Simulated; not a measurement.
# C on a Ti(110) slab cut from the Im-3m phase: a line through an energy map, part 2 of 2

One line of a two-coordinate grid on C on a Ti(110) slab cut from the Im-3m phase (3 atoms of substrate and one adsorbate in a 1 × 1 cell): position of C4 along the second surface vector, from above Ti3 is varied, at position of C4 along the first surface vector, from above Ti3 = 0.167.

DFT PBEsol, scalar-relativistic, plane waves, PAW. The steps go on from the part before.

### Step 8. Point (1/6, 4/6) of the map's two axes

Input file input.yaml:

```yaml
crystal:
  lattice:
    - [2.7797925781, 0.0, 0.0]
    - [-0.926597526, 2.6208135764, 0.0]
    - [0.0, 0.0, 19.7756614792]
  atoms:
    - { symbol: Ti, position: [0.5, 0.5, 0.2022688346] }
    - { symbol: Ti, position: [0.0, 0.0, 0.3106574497] }
    - { symbol: Ti, position: [0.5, 0.5, 0.4184771006] }
    - { symbol: C, position: [0.6666666667, 1.1666666667, 0.4973619461] }
basis:
  ecutwfc: 420
kpoints:
  mp_grid: { grid: [10, 10, 1] }
hamiltonian:
  xc: pbesol
  pseudopotentials: { kind: paw, paw: { folder: soft_1 } }
scf:
  occupations: { method: gaussian, width: 0.1 }
output:
  forces: true
  eigenvalues: true
relax:
  adjacent_minimum: "off"
  f_tol: 0.025
  max_steps: 16
  constraints: [{ sites: [0, 1, 2] }, { sites: [3], fix: xy }]
efield:
  axis: 3
  dipole_correction: true
  ramp_width: 0.04
```

Started as:

```bash
> dft run input.yaml --threads 1 --pin off --max-ram 3072MiB --backend cpu --events-out ev --progress --plain --runs-dir out
```

Output (excerpt; [...] marks lines left out):

```text
Warning: <dir> the record states the generating functional pbe (its physics header spells it `PBE`), which answers neither for hamiltonian.xc's functional nor for the pbesol family's — results may be inconsistent (PPs are generated against a specific XC)
[...]
Warning: RAYON_NUM_THREADS=1 ignored (pool sized by the plan → 1); use --threads N
[...]
Pseudopotentials: kind: paw
Pseudopotential: Ti, paw, valence charge 12, recommended cutoff 420 eV (normal), <dir>
Pseudopotential: C, paw, valence charge 4, recommended cutoff 420 eV (normal), <dir>
Functional definition: PBEsol
[...]
Crystal: 4 atoms, lattice volume = 144.072 Å³
Basis set: ecut = 420 eV, 2869 PW (Γ), exchange–correlation on 40×40×270 points (8 copies of the dense FFT grid, shifted against one another)
Bands: 24, of which v1, the nominal top of the filled ones, is band 20 counted from 1 (19 counted from 0)
Symmetry: 1 space group operations
Space group: P1 (ITA 1), of the structure as read, at distance tolerance 5.2e-5 Å
k-points: 52 of 100 (time reversal used)
[...]
Entropy (-TS):   -0.036528 eV (-9.132 meV/atom)
Fermi energy:    1.745676 eV
Dipole field:    D = -0.103346 V/Å  (p = -0.082284 e·Å, saw-weighted, corrected)
Work function:   Φ+ = 6.5415 eV   Φ− = 4.4977 eV
Levels:          The Fermi level and band energies are counted from a zero that moves with the ramp; work functions are not
[...]
--- Forces (eV/Å), atoms counted from 1 ---
  atom   1  Ti     0.06332462     0.01761258     0.07676483
  atom   2  Ti    -0.09070027    -0.03637472    -1.17411571
  atom   3  Ti    -1.75874173     1.39799782     1.10232017
  atom   4  C      1.78607090    -1.37918700    -0.00513044
[...]
--- Band table (eV; the first three rows and the last of 52) ---
[... band rows left out ...]
[...]
--- Relaxed structure (5 steps of the walk, 5 accepted, 0 SCFs on fresh bases) ---
  F+E_penalty+E_count = -7663.55092951 eV   max|allowed force component| = 5.130e-3 eV/Å
  atoms:
    - { symbol: Ti, position: [0.4999999999999999, 0.49999999999999994, 0.20226883459999997] }
    - { symbol: Ti, position: [0.0, 0.0, 0.3106574496999999] }
    - { symbol: Ti, position: [0.4999999999999999, 0.49999999999999994, 0.41847710059999993] }
    - { symbol: C, position: [0.6666666666999999, 1.1666666666999999, 0.4854168920620775] }
```

It took 86 s on 1 thread of Intel Xeon Platinum 8259CL at 2.50GHz (Skylake/Cascade Lake), shared host; peak memory 0.51 GiB.

Relaxation path:

| step | energy from step 1 (eV/cell) | largest force component (eV/Å) |
| --- | --- | --- |
| 1 | 0.0000 | 1.8640 |
| 2 | -0.1546 | 1.2982 |
| 3 | -0.2330 | 0.7307 |
| 4 | -0.2523 | 0.0777 |
| 5 | -0.2526 | 0.0051 |

Step 1 is the start.

This gives work function 6.54 eV (top face), 4.50 eV (bottom face); dipole along +c -0.082 e·Å per cell.

### Step 9. Point (1/6, 5/6) of the map's two axes

input.yaml: that of step 8 with these lines changed.

```diff
@@ -9,3 +9,3 @@
     - { symbol: Ti, position: [0.5, 0.5, 0.4184771006] }
-    - { symbol: C, position: [0.6666666667, 1.1666666667, 0.4973619461] }
+    - { symbol: C, position: [0.6666666667, 1.3333333333, 0.5071561172] }
 basis:
```

Started as:

```bash
> dft run input.yaml --threads 1 --pin off --max-ram 3072MiB --backend cpu --events-out ev --progress --plain --runs-dir out
```

Output (excerpt; [...] marks lines left out):

```text
Warning: <dir> the record states the generating functional pbe (its physics header spells it `PBE`), which answers neither for hamiltonian.xc's functional nor for the pbesol family's — results may be inconsistent (PPs are generated against a specific XC)
[...]
Warning: RAYON_NUM_THREADS=1 ignored (pool sized by the plan → 1); use --threads N
[...]
[... 4 set-up lines as earlier in the session ...]
[...]
Crystal: 4 atoms, lattice volume = 144.072 Å³
Basis set: ecut = 420 eV, 2869 PW (Γ), exchange–correlation on 40×40×270 points (8 copies of the dense FFT grid, shifted against one another)
Bands: 24, of which v1, the nominal top of the filled ones, is band 20 counted from 1 (19 counted from 0)
[... 2 set-up lines as earlier in the session ...]
k-points: 31 of 100 (time reversal used)
[...]
Entropy (-TS):   -0.032116 eV (-8.029 meV/atom)
Fermi energy:    1.712646 eV
Dipole field:    D = -0.115468 V/Å  (p = -0.091935 e·Å, saw-weighted, corrected)
Work function:   Φ+ = 6.7732 eV   Φ− = 4.4897 eV
Levels:          The Fermi level and band energies are counted from a zero that moves with the ramp; work functions are not
[...]
--- Forces (eV/Å), atoms counted from 1 ---
  atom   1  Ti     0.07164960    -0.05066392     0.02572628
  atom   2  Ti     0.01891501    -0.01337493    -0.64023758
  atom   3  Ti    -1.63714931     1.15763938     0.60793129
  atom   4  C      1.54658328    -1.09359952     0.00653330
[...]
--- Band table (eV; the first three rows and the last of 31) ---
[... band rows left out ...]
[...]
--- Relaxed structure (5 steps of the walk, 5 accepted, 0 SCFs on fresh bases) ---
  F+E_penalty+E_count = -7662.65399501 eV   max|allowed force component| = 6.533e-3 eV/Å
  atoms:
    - { symbol: Ti, position: [0.4999999999999999, 0.49999999999999994, 0.20226883459999997] }
    - { symbol: Ti, position: [0.0, 0.0, 0.3106574496999999] }
    - { symbol: Ti, position: [0.4999999999999999, 0.49999999999999994, 0.41847710059999993] }
    - { symbol: C, position: [0.6666666666999999, 1.3333333332999997, 0.5017220882361804] }
```

It took 46 s on 1 thread of Intel Xeon Platinum 8259CL at 2.50GHz (Skylake/Cascade Lake), shared host; peak memory 0.47 GiB.

Step by step:

```
step  E - E(step 1) (eV/cell)  largest force component (eV/Å)
   1                   0.0000                          0.9903
   2                  -0.0330                          0.6754
   3                  -0.0559                          0.1363
   4                  -0.0567                          0.0072
   5                  -0.0567                          0.0065
```

Step 1 is the start.

Read from this run: work function 6.77 eV (top face), 4.49 eV (bottom face); dipole along +c -0.092 e·Å per cell.

### Step 10. Results

This closing draws on all 2 parts.

| position of C4 along the second surface vector, from above Ti3 | step | energy (eV) | slope (eV per unit fraction) | height above the surface (Å) | work function of the top face (eV) | dipole moment (e·Å) |
| --- | --- | --- | --- | --- | --- | --- |
| 0.000 | – | 1.54 | 1.1 | 1.83 | 6.89 | −0.097 |
| 0.167 | 3 | 1.48 | −1.8 | 1.81 | 6.98 | −0.101 |
| 0.333 | 4 | 0.90 | −5.0 | 1.58 | 6.85 | −0.096 |
| 0.500 | 6 | 0.00 | −4.7 | 1.23 | 6.45 | −0.080 |
| 0.667 | 8 | 0.20 | 5.3 | 1.32 | 6.54 | −0.082 |
| 0.833 | 9 | 1.10 | 4.3 | 1.65 | 6.77 | −0.092 |

Energies count from the lowest point of the line. Rows without a step come from runs not printed here or follow by symmetry. Slopes come from the forces (and the stress, where the cell changes), not from differences of energies.

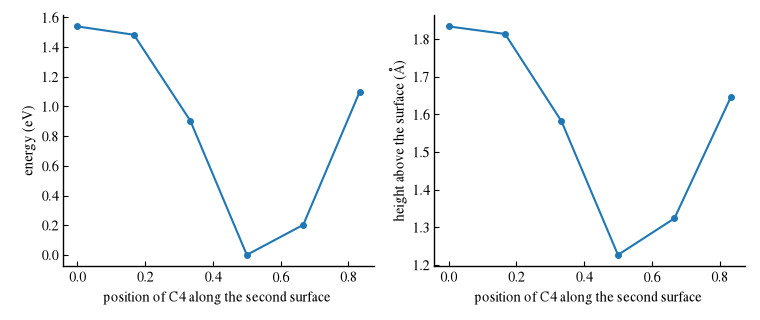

Energy and height above the surface along the line.

```csv
run,outcome
"step 5, run with xc_grid 2, occupations.method tetrahedron, ecutwfc left out, width left out (against step 4)",-0.1 meV/atom; the largest force goes from 2.57 to 2.55 eV/Å
"step 7, run with chi_scale 0.0, ecutwfc left out (against step 6)",0.0 meV/atom
```

The lowest point computed on the line is at 0.500. The highest point computed, at 0.000, lies 1.54 eV above the lowest. This is one cut through a surface in two coordinates; the map's lowest point lies off it.
